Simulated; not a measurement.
## STM study: Mo(100) (Im-3m bulk, 5 atomic planes (those closer than 0.6 Å count as one), 6 Å) with one Ir in place of Mo in a 2 × 2 cell

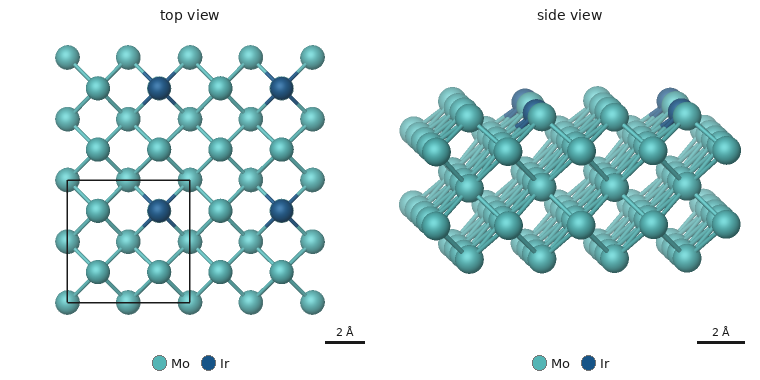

The relaxed structure from above and from the side.

Level of theory: DFT PBE, scalar-relativistic, plane waves, PAW. Cutoff 420 eV, 10 × 10 k-points, Gaussian smearing 0.1 eV, dipole correction. The slab is a cut without reconstruction beyond its cell, at the source's lattice constants, with its lower half held fixed and the rest relaxed. The defects repeat every 6.3 Å and interact, so states at the Fermi level and the work function belong to this dense array. No spin polarisation; a magnetic state wasn't tried and may lie lower. Spin–orbit coupling is left out; with Ir it can shift levels and gaps. The run warns that the functional's potential is rough in the thin density of the vacuum, where the tip is; weak contrasts and barriers may feel it. On this mesh the free atoms still feel up to 0.08 eV/Å.

Images follow the Tersoff–Hamann model: the current is the local density of the sample's states between the Fermi level and the bias, at the tip's centre. Bias windows are sharp sums over the levels of the k mesh.

```xyz
20
Lattice="6.2840 0.0000 0.0000 0.0000 6.2840 0.0000 0.0000 0.0000 26.2840" Properties=species:S:1:pos:R:3 pbc="T T T"
Mo    1.5710    1.5710   10.0000
Mo    1.5710    4.7130   10.0000
Mo    4.7130    1.5710   10.0000
Mo    4.7130    4.7130   10.0000
Mo    0.0000    0.0000   11.5710
Mo    0.0000    3.1420   11.5710
Mo    3.1420    0.0000   11.5710
Mo    3.1420    3.1420   11.5710
Mo    1.5710    1.5710   13.0764
Mo    1.5710    4.7130   13.1125
Mo    4.7130    1.5710   13.1125
Mo    4.7130    4.7130   13.1287
Mo    0.0216    0.0216   14.7718
Mo    0.0216    3.1204   14.7718
Mo    3.1204    0.0216   14.7718
Mo    3.1204    3.1204   14.7718
Mo    1.5710    1.5710   16.1180
Mo    1.5710    4.7130   16.1517
Mo    4.7130    1.5710   16.1517
Ir    4.7130    4.7130   16.1028
```

## 1. The defect in the image

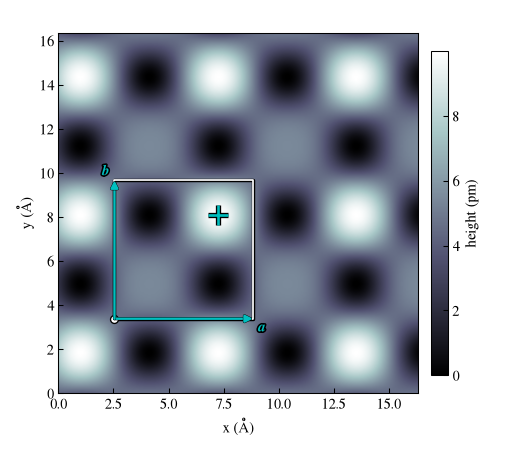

Constant-current image at a set point of 3.0 × 10⁻⁵ e/Å³, sample bias −1.00 V, of Mo(100) (Im-3m bulk, 5 atomic planes (those closer than 0.6 Å count as one), 6 Å) with one defect or adsorbate in every 2 × 2 cell; the cross marks its site, and a white outline, where drawn, is that cell.

Q: The feature is Ir in place of Mo. How does it appear?

A: Its site appears almost level with the mean of the area farther than 3.6 Å from it. The brightest spots lie over the Ir dopant; the darkest points are over the top Mo atoms next to the dopant. So weak a contrast (10 pm) depends on the k-mesh and on the tip.

## 2. One image

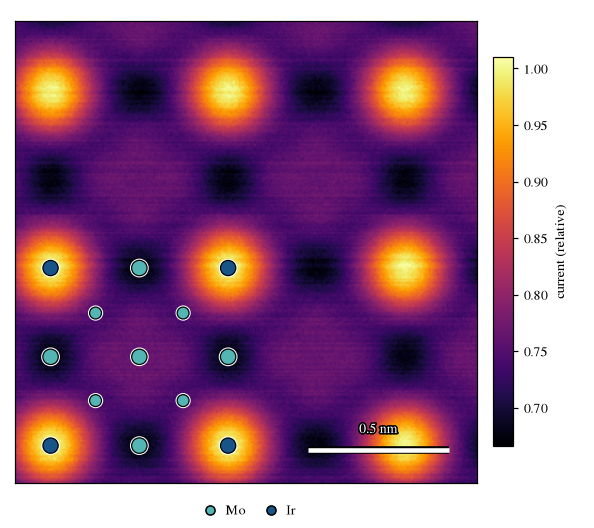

Constant-height image 3.5 Å above the topmost atom of this surface, sample bias −0.50 V. The atoms seen from above are drawn over one corner (deeper ones smaller). Noise was added to mimic a scan.

Q: Assign the bright and dark features to the surface structure.

A: The brightest spots lie over the Ir dopant; the darkest points are over the top Mo atoms next to the dopant. The brightest point carries 1.5 times the current of the darkest.

## 3. Approach curves

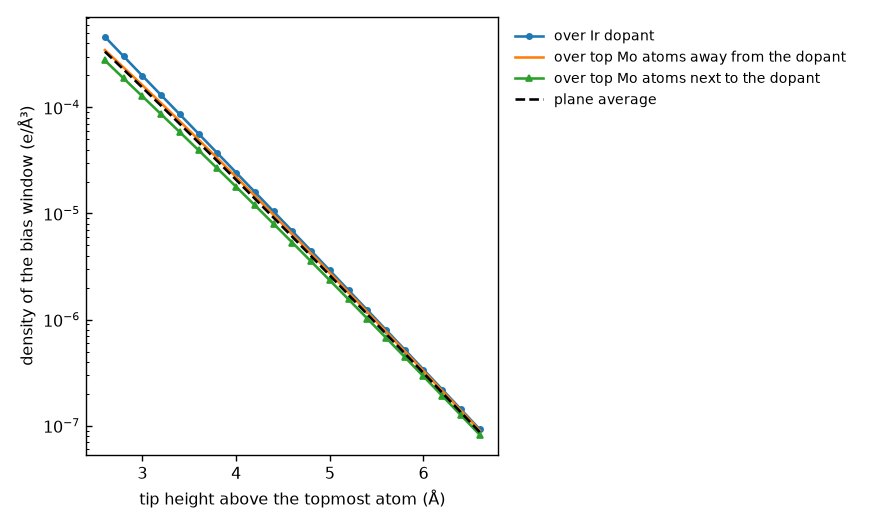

Approach curves over this surface at a sample bias of +0.25 V.

Q: How fast does the current decay, and what apparent barrier height does that imply?

A: Near 4 Å the plane average falls as exp(−2.04 z/Å), a factor of 7.7 per ångström, which gives an apparent barrier of 4.0 eV (0.952 eV Å² times the slope squared). The vacuum level lies 4.06 eV above zero bias. The upper edge of the window lies 3.81 eV under it. The apparent barrier is close to 3.81 eV.

## 4. Barrier map

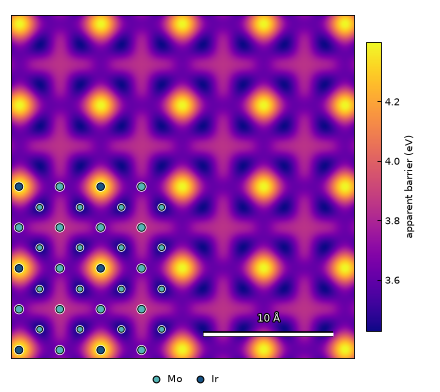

Map of the apparent barrier height, 0.952 eV Å² × (d ln I/dz)², 3.4 Å above this surface at −0.25 V; lighter colours are higher.

Q: Where is the apparent barrier highest and lowest, and over what range?

A: It is highest, 4.4 eV, over the Ir dopant, and lowest, 3.4 eV, over the Mo atoms 1.4 Å below the top plane. The vacuum level lies 4.06 eV above zero bias.

## 5. Bias series

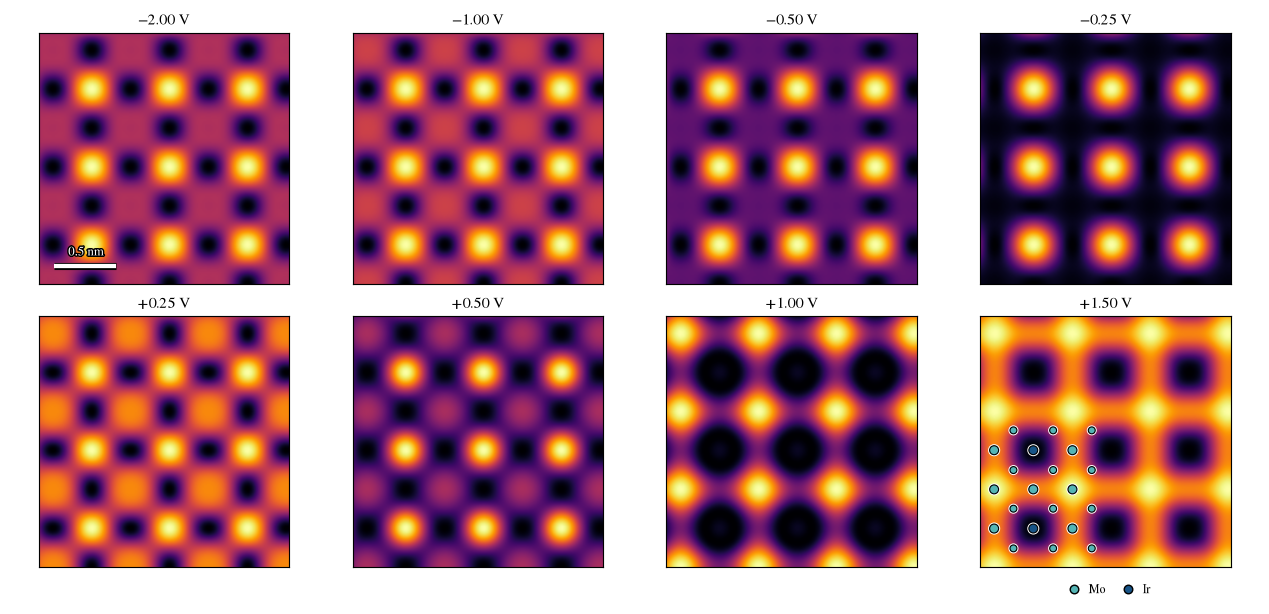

Constant-current images of this surface at 8 sample biases, each on its own colour scale; the last has the atoms seen from above drawn over one corner (deeper ones smaller).

Q: How do the images change with bias?

A:
| bias | set point (e/Å³) | corrugation | brightest over |
| --- | --- | --- | --- |
| −2.00 V | 3.5 × 10⁻⁵ | 8 pm | Ir dopant |
| −1.00 V | 3.0 × 10⁻⁵ | 10 pm | Ir dopant |
| −0.50 V | 2.3 × 10⁻⁵ | 12 pm | Ir dopant |
| −0.25 V | 1.7 × 10⁻⁵ | 16 pm | Ir dopant |
| +0.25 V | 7.4 × 10⁻⁶ | 12 pm | Ir dopant |
| +0.50 V | 2.4 × 10⁻⁵ | 13 pm | Ir dopant |
| +1.00 V | 7.8 × 10⁻⁵ | 26 pm | top Mo atoms away from the dopant |
| +1.50 V | 1.6 × 10⁻⁴ | 50 pm | top Mo atoms away from the dopant |

The slab has states at the Fermi level, so this model gives a current down to small biases. Its work function (top face) is 4.06 eV.

The weakest contrasts here depend on the k mesh and on the tip.

Of two timed runs behind this (inputs of 20 atoms), the shorter took 5.2 min of wall time and the longer 13 min, on 4 threads of Arm Neoverse N1. For example: PBE relaxation, 5.2 min. Launch command: `dft run input.yaml --threads 4 --pin off --max-ram 8847MiB --backend cpu --events-out ev --progress --plain --runs-dir out`. The hosts were shared, so the times are rough. The program was a development build.
